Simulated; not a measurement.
# How fast a defect catches an electron: V_Cl(2) in AlCl₃

A Cl vacancy (V_Cl(2)) in AlCl₃ (C2/m), in a supercell of 64 atoms. It takes up an electron and goes from charge +1 to 0, without light: the energy goes into the lattice (PBEsol curves).

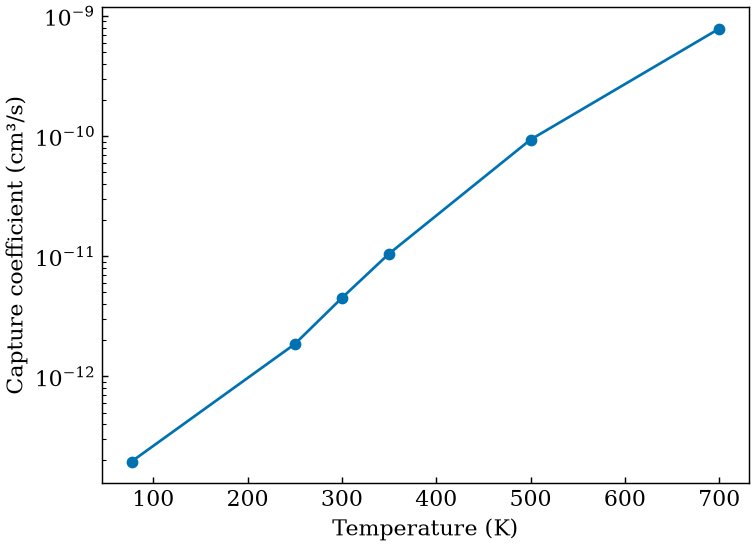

At 300 K the coefficient is 4.5 × 10⁻¹² cm³/s. With 1 × 10¹⁵ such defects per cm³ a free electron would last about 0.00022 s if nothing else caught it; capture with light isn't counted. From 77 to 700 K it changes by a factor of 4000, upwards, as is usual for capture by vibrations. The rate allows for one effective coordinate of the defect and for a long-range polar vibration of the host, which can carry much of it. In PBEsol each capture sets 1.79 eV free, which goes into vibrations; as the gap is too small there, the true figure may well be larger. Such rates depend exponentially on the curves, so errors of a power of ten or more are common, and a semilocal functional misplaces the level. Whether AlCl₃ takes this structure at room conditions isn't tested here.

Unless a measurement is named, the values are calculated.

Wall times in the study that this comes from, which may hold more runs than are used here, all on 4 threads of Intel Xeon Platinum 8488C (Sapphire Rapids), shared host:

| run | level | formula | atoms | charge | k-mesh | cutoff | runs | wall time |
| --- | --- | --- | --- | --- | --- | --- | --- | --- |
| relaxation of atoms | PBEsol | Al16Cl47 | 63 | +1 | 1×1×1 | 420 eV | 1 | 26 s |
| relaxation of atoms | PBEsol, spin-polarised | Al16Cl47 | 63 | 0 | 1×1×1 | 420 eV | 1 | 58 s |
| relaxation of atoms | PBEsol | AlCl3 | 8 | 0 | 2×2×2 | 420 eV | 1 | 0.95 s |
| SCF, from a saved state | PBEsol | Al16Cl47 | 63 | +1 | 1×1×1 | 420 eV | 9 | 3.7 to 9.4 s each |
| SCF, from a saved state | PBEsol, spin-polarised | Al16Cl47 | 63 | 0 | 1×1×1 | 420 eV | 9 | 7.2 to 18 s each |
| SCF and fields at the nuclei, from a saved state | PBEsol, spin-polarised | Al16Cl47 | 63 | 0 | 1×1×1 | 420 eV | 1 | 15 s |
| SCF and bands | PBEsol | AlCl3 | 8 | 0 | 2×2×2 | 420 eV | 1 | 6.5 s |
| SCF | PBEsol, spin-polarised | Al16Cl47 | 63 | 0 | 1×1×1 | 820 eV | 1 | 58 s |
| SCF, from a saved state | PBEsol, spin-polarised | Al16Cl47 | 63 | 0 | 1×1×1 | 820 eV | 4 | 49 to 52 s each |
| SCF and bands | PBEsol | AlCl3 | 8 | 0 | 6×6×5 | 420 eV | 1 | 8.2 s |
| SCF and states at listed k-points, from a saved state | PBEsol | AlCl3 | 8 | 0 | 6×6×5 | 420 eV | 1 | 2.2 s |
| capture-carriers (post-processing) | PBEsol | Al16Cl47 | 63 | 0 | – | – | 1 | 1.2 s |

Each time is that of one step. Some steps read the files of earlier runs, which need not all be listed here.
